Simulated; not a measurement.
Single-point calculation, with input and output: TlCrTe2

- system: TlCrTe2 (P-3m1, 8 atoms in the cell)
- method: DFT PBE, scalar-relativistic, plane waves, PAW, spin-polarised

The structure derives from a Materials Project entry. It belongs to a series of runs on one base structure; here: volume dafm0: 0.96 V/V0. Figures and captions count atoms from 1; the log counts them from 0 in places.

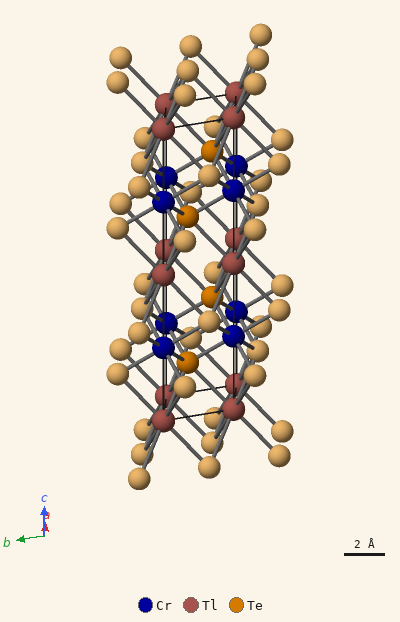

Figure 1. The structure (ball-and-stick view of the cell of the calculation, seen at an oblique angle; neighbours outside the cell are drawn fainter).

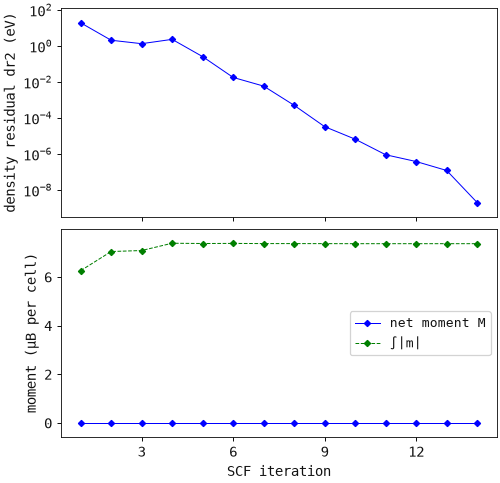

Figure 2. Convergence of the self-consistent field: density residual dr2 and magnetic moment against the SCF iteration. The residual falls almost steadily, with no more than small rises. The net moment stays at 0.0 μB per cell.

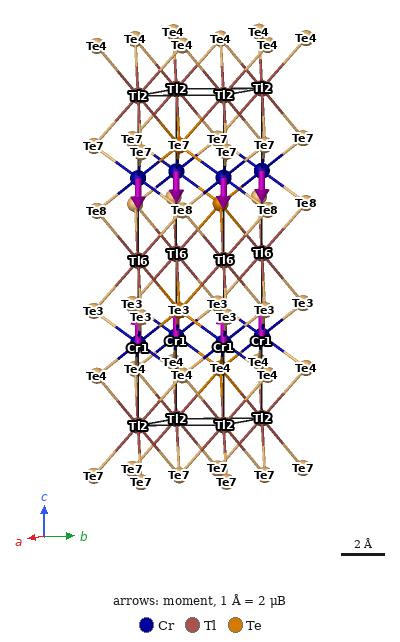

Figure 3. Magnetic moments of the sites as pink arrows (ball-and-stick view of the cell of the calculation, seen at an oblique angle; neighbours outside the cell are drawn fainter; atoms are numbered from 1 in the order of the input); small moments hardly show. The run is collinear, so the axis drawn is arbitrary. Site moments: Cr1 (3.05 μB); Cr5 (−3.05 μB); Te7 (0.09 μB); Te3 (−0.09 μB); Te8 (0.09 μB); Te4 (−0.09 μB). They are counted near the atoms and needn't add up to the moment of the cell.

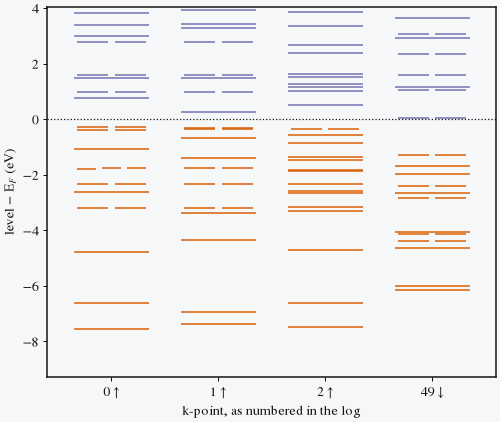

Figure 4. Kohn–Sham levels near the Fermi level (dotted) at the few k-points that the log prints; levels within 0.02 eV of each other stand side by side. The system is metallic on the full mesh.

The input and output of the run follow.

Input file:
```yaml
crystal:
  lattice:
    - [4.0542878997, 0.0, 0.0]
    - [-2.0271439499, 3.5111163154, 0.0]
    - [0.0, 0.0, 15.6829057354]
  atoms:
    - { symbol: Cr, position: [0.0, 0.0, 0.25], spin: 3.0 }
    - { symbol: Tl, position: [0.0, 0.0, 0.0] }
    - { symbol: Te, position: [0.6666666667, 0.3333333333, 0.34165131] }
    - { symbol: Te, position: [0.3333333333, 0.6666666667, 0.15834869] }
    - { symbol: Cr, position: [0.0, 0.0, 0.75], spin: -3.0 }
    - { symbol: Tl, position: [0.0, 0.0, 0.5] }
    - { symbol: Te, position: [0.6666666667, 0.3333333333, 0.84165131] }
    - { symbol: Te, position: [0.3333333333, 0.6666666667, 0.65834869] }
basis:
  ecutwfc: 420
kpoints:
  mp_grid: { grid: [12, 12, 3] }
hamiltonian:
  xc: pbe
scf:
  occupations: { method: gaussian, width: 0.1 }
  lower_state_search: "off"
output:
  forces: true
  stress: true
  eigenvalues: true
  populations: true
magnetization:
  spin_polarized: true
```

Command:
```bash
dft run input.yaml --threads 1 --pin off --max-ram 2560MiB --backend cpu --events-out ev --progress --plain --runs-dir out
```

Log:
```
Engine: dft, x86_64-unknown-linux-gnu
Pseudopotentials: kind: paw
Pseudopotential: Cr, paw, valence charge 14, recommended cutoff 420 eV (normal), Cr.paw
Pseudopotential: Tl, paw, valence charge 13, recommended cutoff 420 eV (normal), Tl.paw
Pseudopotential: Te, paw, valence charge 16, recommended cutoff 420 eV (normal), Te.paw
Functional definition: PBE
  parameter kappa = 0.804
  parameter beta = 0.06672455060314922
  exchange = pbe_x(kappa = kappa, mu = beta*pi^2/3)
  correlation = pbe_c(beta = beta)
Crystal: 8 atoms, lattice volume = 223.247 Å³
Basis set: ecut = 420 eV, 4385 PW (Γ), exchange–correlation on 60×60×216 points (8 copies of the dense FFT grid, shifted against one another)
Bands: 75, of which v1, the nominal top of the filled ones, is band 59 counted from 1 (58 counted from 0)
Symmetry: 12 space group operations
Space group: P-3m1 (ITA 164), of the structure as read, at distance tolerance 6.1e-5 Å
Magnetic group: BNS 164.90 (UNI 1320), of the structure as read, at distance tolerance 6.1e-5 Å
k-points: 50 of 432
Non-local potential: Cr, projectors of the file, l = 0: 3, l = 1: 2, l = 2: 3, l = 3: 1
Non-local potential: Tl, projectors of the file, l = 0: 2, l = 1: 2, l = 2: 2, l = 3: 1
Non-local potential: Te, projectors of the file, l = 0: 2, l = 1: 2, l = 2: 2, l = 3: 2
PAW form: soft (Blöchl's): semilocal exchange-correlation on the pseudo side does not see the compensation charge
PAW one-centre angular grid: Cr, 590 points (default); XC on 64 Gauss nodes
PAW one-centre angular grid: Tl, 590 points (default); XC on 64 Gauss nodes
PAW one-centre angular grid: Te, 590 points (default); XC on 64 Gauss nodes
Initial density: superposition of atomic densities (chi_scale 0.1, normalization cell)
Starting moments: Σ|m| = 6 μB on 2 of 8 sites
Starting magnetic order: antiferromagnet; a translation exchanges its spin sublattices: spin-degenerate at every k-point
Initial wavefunctions: pseudopotential atomic-orbital guess
Functional: x = pbe(κ = 0.804, μ = 0.2195149727645171), c = pbe(β = 0.06672455060314922)
SCF iter   1: F=—  HF=-57567.845220 eV  |F-HF|=—  |Δ(HF+E_count)|=         —  Δρ=4.28e-2 (↑4.28e-2 ↓4.28e-2)  dr2=1.94e1  dr2_m=2.13e-1  M=0.000 μB ∫|m|=6.263 μB  β_m=0.30  ethr=3.10e-3  ⟨swp⟩=7.1  Hψ=14883  notcnv=0  defer=17
preconditioner: auto → Kerker (q_TF=auto, 2.453 Å⁻¹)  [metal: Δε(μ)=0.029 eV  Ē_g=9.753 eV  σ=0.100 eV  W_gap=0.16  n_scr=66 (ndim 8)  ℏωp=19.6 eV  f_vac=0.003  D(μ)=2.92/eV (n_scr^D=6)]
spin=Collinear: Kerker preconditioning applied to the charge; magnetization (m = ρ↑ − ρ↓) channel mixes plain (no charge-response kernel on spin).
SCF iter   2: F=—  HF=-57565.676016 eV  |F-HF|=—  |Δ(HF+E_count)|=    2.17e0  Δρ=2.01e-2 (↑2.01e-2 ↓2.01e-2)  dr2=2.08e0  dr2_m=6.35e-1  M=0.000 μB ∫|m|=7.050 μB  β_m=0.30  ethr=3.10e-3  ⟨swp⟩=3.0  Hψ=7975  notcnv=0  defer=402
Mixer restart at iter 2: flushing history
spin-set hold released at iteration 2 (the charge has settled, or the pull on large starting moments outlasts its swing): the magnetisation degrees of freedom join the quasi-Newton model from the next iteration; the mixer history was flushed
SCF iter   3: F=—  HF=-57565.677243 eV  |F-HF|=—  |Δ(HF+E_count)|=   1.23e-3  Δρ=1.40e-2 (↑1.40e-2 ↓1.40e-2)  dr2=1.34e0  dr2_m=2.99e-1  M=0.000 μB ∫|m|=7.092 μB  β_m=0.58  ethr=1.76e-3  ⟨swp⟩=2.2  Hψ=4683  notcnv=0  defer=381
SCF iter   4: F=—  HF=-57565.814357 eV  |F-HF|=—  |Δ(HF+E_count)|=   1.37e-1  Δρ=1.40e-2 (↑1.40e-2 ↓1.40e-2)  dr2=2.33e0  dr2_m=1.13e-1  M=0.000 μB ∫|m|=7.391 μB  β_m=0.46  ethr=1.14e-3  ⟨swp⟩=2.2  Hψ=4548  notcnv=0  defer=381
SCF iter   5: F=—  HF=-57565.618098 eV  |F-HF|=—  |Δ(HF+E_count)|=   1.96e-1  Δρ=2.07e-3 (↑2.07e-3 ↓2.07e-3)  dr2=2.56e-1  dr2_m=5.44e-4  M=0.000 μB ∫|m|=7.380 μB  β_m=0.71  ethr=1.14e-3  ⟨swp⟩=2.9  Hψ=5155  notcnv=0  defer=394
SCF iter   6: F=—  HF=-57565.583062 eV  |F-HF|=—  |Δ(HF+E_count)|=   3.50e-2  Δρ=7.00e-4 (↑7.00e-4 ↓7.00e-4)  dr2=1.79e-2  dr2_m=5.49e-5  M=0.000 μB ∫|m|=7.384 μB  β_m=0.85  ethr=2.17e-4  ⟨swp⟩=2.0  Hψ=4459  notcnv=0  defer=394
SCF iter   7: F=—  HF=-57565.581765 eV  |F-HF|=—  |Δ(HF+E_count)|=   1.30e-3  Δρ=8.44e-4 (↑8.44e-4 ↓8.44e-4)  dr2=5.90e-3  dr2_m=3.39e-4  M=0.000 μB ∫|m|=7.377 μB  β_m=0.93  ethr=1.52e-5  ⟨swp⟩=1.7  Hψ=4433  notcnv=0  defer=389
SCF iter   8: F=—  HF=-57565.581605 eV  |F-HF|=—  |Δ(HF+E_count)|=   1.60e-4  Δρ=2.10e-4 (↑2.10e-4 ↓2.10e-4)  dr2=5.07e-4  dr2_m=1.55e-5  M=0.000 μB ∫|m|=7.377 μB  β_m=0.96  ethr=5.00e-6  ⟨swp⟩=2.0  Hψ=4164  notcnv=0  defer=389
SCF iter   9: F=—  HF=-57565.581653 eV  |F-HF|=—  |Δ(HF+E_count)|=   4.77e-5  Δρ=5.13e-5 (↑5.13e-5 ↓5.13e-5)  dr2=3.31e-5  dr2_m=8.03e-8  M=0.000 μB ∫|m|=7.375 μB  β_m=0.94  ethr=4.29e-7  ⟨swp⟩=2.0  Hψ=4123  notcnv=0  defer=389
SCF iter  10: F=—  HF=-57565.581766 eV  |F-HF|=—  |Δ(HF+E_count)|=   1.13e-4  Δρ=2.90e-5 (↑2.90e-5 ↓2.90e-5)  dr2=6.68e-6  dr2_m=6.46e-7  M=0.000 μB ∫|m|=7.373 μB  β_m=0.97  ethr=2.81e-8  ⟨swp⟩=2.0  Hψ=6109  notcnv=0  defer=389
SCF iter  11: F=—  HF=-57565.581766 eV  |F-HF|=—  |Δ(HF+E_count)|=   7.81e-7  Δρ=9.13e-6 (↑9.13e-6 ↓9.13e-6)  dr2=9.11e-7  dr2_m=2.01e-8  M=0.000 μB ∫|m|=7.373 μB  β_m=0.99  ethr=5.66e-9  ⟨swp⟩=2.2  Hψ=4404  notcnv=0  defer=389
SCF iter  12: F=—  HF=-57565.581767 eV  |F-HF|=—  |Δ(HF+E_count)|=   1.66e-7  Δρ=6.40e-6 (↑6.40e-6 ↓6.40e-6)  dr2=3.83e-7  dr2_m=1.56e-8  M=0.000 μB ∫|m|=7.373 μB  β_m=0.96  ethr=7.72e-10  ⟨swp⟩=2.0  Hψ=6059  notcnv=0  defer=389
SCF iter  13: F=—  HF=-57565.581767 eV  |F-HF|=—  |Δ(HF+E_count)|=   3.06e-8  Δρ=3.66e-6 (↑3.66e-6 ↓3.66e-6)  dr2=1.22e-7  dr2_m=4.56e-9  M=0.000 μB ∫|m|=7.373 μB  β_m=0.98  ethr=3.24e-10  ⟨swp⟩=1.3  Hψ=3394  notcnv=0  defer=389
SCF iter  14: F=-57565.581767 eV  HF=-57565.581767 eV  |F-HF|=1.11e-9  |Δ(HF+E_count)|=   9.55e-9  Δρ=3.73e-7 (↑3.73e-7 ↓3.73e-7)  dr2=2.01e-9  dr2_m=9.27e-12  M=0.000 μB ∫|m|=7.373 μB  ethr=8.47e-11  ⟨swp⟩=11.7  Hψ=15958  notcnv=0
SCF 1 converged in 14 iterations: F = -57565.581767 eV  dr2 = 2.01e-9
  greatest PAW one-centre occupation: 1.000 electrons in one spin orbital (limit 2), on the Cr atom at site 4 (counted from 0), in its partial waves of l = 0
SCF converged after 14 iterations
Magnetization: 0.0000 μB (59.0000 up, 59.0000 down)
Absolute magnetization: 7.3849 μB (∫|ρ↑−ρ↓|, with the PAW one-centre terms)
Spin contamination: 3.3288 ħ² per cell (⟨S²⟩ above its minimum at these occupations)
Per-site moments (μB) at R_I (Å): [(3.04769425473008, 1.1330680423520825), (3.347925759278758e-16, 1.407719210797088), (-0.08761689232083826, 1.1330680423520825), (-0.08761689232083772, 1.1330680423520825), (-3.04769425473008, 1.1330680423520827), (-6.298186637011017e-16, 1.4077192107970882), (0.08761689232083847, 1.1330680423520827), (0.08761689232083808, 1.1330680423520827)]
Free energy (F): -57565.581767 eV
Harris-Foulkes:  -57565.581767 eV  (|F-HF|=1.11e-9)
Internal energy: -57565.570837 eV  (E = F + TS)
E sigma→0 (E₀):  -57565.576302 eV
Entropy (-TS):   -0.010930 eV (-1.366 meV/atom)
Fermi energy:    10.148438 eV
--- Per-component energies (eV) ---
  E_band       = -1501.045538
  E_kinetic    = 2072.583057
  E_local      = -11489.148584  (includes V_loc(G=0)·N_el)
  E_nonlocal   = -438.035183
  E_hartree    = 5980.356258
  E_xc         = -1237.179896
  E_vxc        = -1055.536170  (∫ρ·V_xc dr)
  E_paw        = -41373.342624  (= ΣΔE_a)
  E_vpaw       = -2551.624282  (= ΣTr[D̂ρ^β])
  E_aug_tail   = 0.000129  (compensation charges beyond the density's cutoff)
  E_ewald      = -11080.803994
  E_smearing   = -0.010930  (= −TS)
  E_closure    = -0.000000  (closes the sum)
  Σ components = -57565.581767   (vs F -57565.581767, Δ=0.00e0)
--- Forces (eV/Å), atoms counted from 1 ---
  atom   1  Cr    -0.00000000     0.00000000     0.00000000
  atom   2  Tl    -0.00000000     0.00000000    -0.00000000
  atom   3  Te    -0.00000000     0.00000000    -0.00324826
  atom   4  Te     0.00000000    -0.00000000     0.00324826
  atom   5  Cr    -0.00000000     0.00000000     0.00000000
  atom   6  Tl     0.00000000    -0.00000000     0.00000000
  atom   7  Te    -0.00000000     0.00000000    -0.00324826
  atom   8  Te     0.00000000    -0.00000000     0.00324826
  max |Σ_I F_I| component: 1.16e-18 eV/Å
--- Stress (GPa, compression-positive) ---
        1.898935       0.000000       0.000000
       -0.000000       1.898935      -0.000000
        0.000000       0.000000       1.851729
  P = ⅓ Tr σ = 1.8832 GPa (18.832 kbar)
--- Band table (eV; the first three rows and the last of 100) ---
  k-point 0 ↑: bands = ["-62.8701", "-59.7549", "-34.2463", "-34.2344", "-34.2344", "-31.1828", "-31.1597", "-31.1597", "-26.6923", "-26.6923", "-26.6913", "-26.6908", "-26.6853", "-26.6853", "-26.6738", "-26.6738", "-26.6719", "-26.6716", "-26.6689", "-26.6689", "-26.6681", "-26.6681", "-26.6663", "-26.6663", "-26.6465", "-26.6465", "-26.6443", "-26.6443", "-2.4809", "-2.3337", "-1.5911", "-1.5100", "-1.5100", "-1.5100", "-1.5100", "-1.4565", "-1.4109", "-1.4109", "-1.4108", "-1.4108", "-1.2335", "-1.0441", "2.6075", "3.5134", "5.3582", "6.9564", "6.9564", "7.5189", "7.8300", "7.8300", "8.3672", "8.3796", "8.3796", "9.0630", "9.7584", "9.7584", "9.8662", "9.8662", "10.9230", "11.1205", "11.1205", "11.6105", "11.7363", "11.7363", "12.9377", "12.9377", "13.1470", "13.5493", "13.9572", "15.0481", "15.0481", "15.1141", "15.1141", "15.2841", "15.8690"]
  k-point 1 ↑: bands = ["-62.8701", "-59.7549", "-34.2463", "-34.2344", "-34.2344", "-31.1828", "-31.1597", "-31.1597", "-26.6923", "-26.6923", "-26.6913", "-26.6908", "-26.6853", "-26.6853", "-26.6738", "-26.6738", "-26.6719", "-26.6716", "-26.6689", "-26.6689", "-26.6681", "-26.6681", "-26.6663", "-26.6663", "-26.6465", "-26.6465", "-26.6443", "-26.6443", "-2.4503", "-2.3774", "-1.5422", "-1.5100", "-1.5100", "-1.5100", "-1.5100", "-1.4767", "-1.4109", "-1.4109", "-1.4109", "-1.4109", "-1.2061", "-1.0931", "2.7848", "3.2181", "5.8079", "6.7813", "6.9565", "6.9565", "7.8299", "7.8299", "8.3795", "8.3795", "8.7459", "9.4604", "9.7803", "9.7803", "9.8432", "9.8432", "10.4046", "11.1213", "11.1213", "11.6157", "11.7380", "11.7380", "12.9370", "12.9370", "13.4165", "13.5753", "14.0750", "14.6934", "15.0420", "15.0420", "15.1153", "15.1153", "15.9076"]
  k-point 2 ↑: bands = ["-62.8701", "-59.7549", "-34.2462", "-34.2346", "-34.2345", "-31.1828", "-31.1599", "-31.1598", "-26.6922", "-26.6921", "-26.6912", "-26.6906", "-26.6857", "-26.6854", "-26.6738", "-26.6737", "-26.6718", "-26.6714", "-26.6687", "-26.6686", "-26.6684", "-26.6682", "-26.6664", "-26.6661", "-26.6464", "-26.6462", "-26.6443", "-26.6441", "-2.4199", "-2.2833", "-1.5761", "-1.5205", "-1.5102", "-1.5015", "-1.5014", "-1.4492", "-1.4421", "-1.4123", "-1.4122", "-1.4080", "-1.2010", "-0.9795", "2.6837", "3.5300", "5.4355", "6.8242", "6.9792", "7.4770", "7.5772", "7.8272", "8.2688", "8.3117", "8.6680", "8.7878", "9.2778", "9.5784", "9.7879", "9.7959", "10.6499", "11.1739", "11.2930", "11.4081", "11.6592", "11.7590", "12.5454", "12.8111", "13.5083", "14.0009", "14.3841", "14.5524", "14.7349", "15.0316", "15.1182", "15.2112", "15.5442"]
  k-point 49 ↓: bands = ["-62.8699", "-59.7547", "-34.2462", "-34.2368", "-34.2368", "-31.1832", "-31.1622", "-31.1622", "-26.6940", "-26.6913", "-26.6913", "-26.6870", "-26.6870", "-26.6855", "-26.6757", "-26.6728", "-26.6728", "-26.6684", "-26.6684", "-26.6678", "-26.6672", "-26.6660", "-26.6660", "-26.6642", "-26.6448", "-26.6436", "-26.6436", "-26.6422", "-1.6211", "-1.6211", "-1.6091", "-1.6091", "-1.4475", "-1.4475", "-1.4473", "-1.4473", "-1.4055", "-1.4046", "-0.6594", "-0.6594", "-0.6006", "-0.6006", "4.0073", "4.1432", "5.4955", "5.7608", "5.7608", "6.0152", "6.0152", "6.0702", "7.3108", "7.3108", "7.4851", "7.7418", "7.7418", "8.1648", "8.4737", "8.8698", "8.8698", "10.1863", "10.1863", "11.1884", "11.1884", "11.3070", "11.7459", "11.7459", "12.4819", "12.4819", "13.0506", "13.2098", "13.2098", "13.7974", "16.4742", "17.0838", "17.2011"]
--- Löwdin populations: 8 sites ---
  site symbol       q [e]    m [muB]
     0     Cr     13.5382     3.3615
     1     Tl     13.0381    -0.0000
     2     Te     16.1160    -0.1604
     3     Te     16.1160    -0.1604
     4     Cr     13.5382    -3.3615
     5     Tl     13.0381    -0.0000
     6     Te     16.1160     0.1604
     7     Te     16.1160     0.1604
  spilling = 0.003251 (of n_electrons = 118.000000)
```

File populations.tsv:
```
# site	symbol	l	j	q_up	q_dn
# orbitals = lowdin
# n_electrons = 118.000000
# spilling = 0.003251
0	Cr	0_3S	-	0.997145	0.997489
0	Cr	0_4S	-	0.323686	0.252378
0	Cr	1_3P	-	2.998173	2.998214
0	Cr	2_3D	-	4.130841	0.840277
1	Tl	0_6S	-	0.933650	0.933650
1	Tl	1_6P	-	0.589966	0.589966
1	Tl	2_5D	-	4.995432	4.995432
2	Te	0_5S	-	0.882377	0.878653
2	Te	1_5P	-	2.096208	2.260884
2	Te	2_4D	-	4.999194	4.998643
3	Te	0_5S	-	0.882377	0.878653
3	Te	1_5P	-	2.096208	2.260884
3	Te	2_4D	-	4.999194	4.998643
4	Cr	0_3S	-	0.997489	0.997145
4	Cr	0_4S	-	0.252378	0.323686
4	Cr	1_3P	-	2.998214	2.998173
4	Cr	2_3D	-	0.840277	4.130841
5	Tl	0_6S	-	0.933650	0.933650
5	Tl	1_6P	-	0.589966	0.589966
5	Tl	2_5D	-	4.995432	4.995432
6	Te	0_5S	-	0.878653	0.882377
6	Te	1_5P	-	2.260884	2.096208
6	Te	2_4D	-	4.998643	4.999194
7	Te	0_5S	-	0.878653	0.882377
7	Te	1_5P	-	2.260884	2.096208
7	Te	2_4D	-	4.998643	4.999194
```

Key numbers:

- outcome: converged
- space group (tolerance 0.01 Å): P-3m1 (164)
- electrons treated: 118
- free energy: −57565.5818 eV
- Fermi energy: 10.148 eV
- gap on the k-point mesh: none (metallic)
- net moment of the cell: 0.00 μB
- integrated absolute moment: 7.38 μB
- pressure: 1.88 GPa
- largest force (length of the vector): 0.003 eV/Å
- hardware: 1 thread of INTEL XEON PLATINUM @ 2.30GHz (Emerald Rapids), 24 GiB of memory available, shared host
- wall time: 43 s
- peak memory: 1.2 GiB

Notes:

Spin–orbit coupling is left out, which matters for Tl.
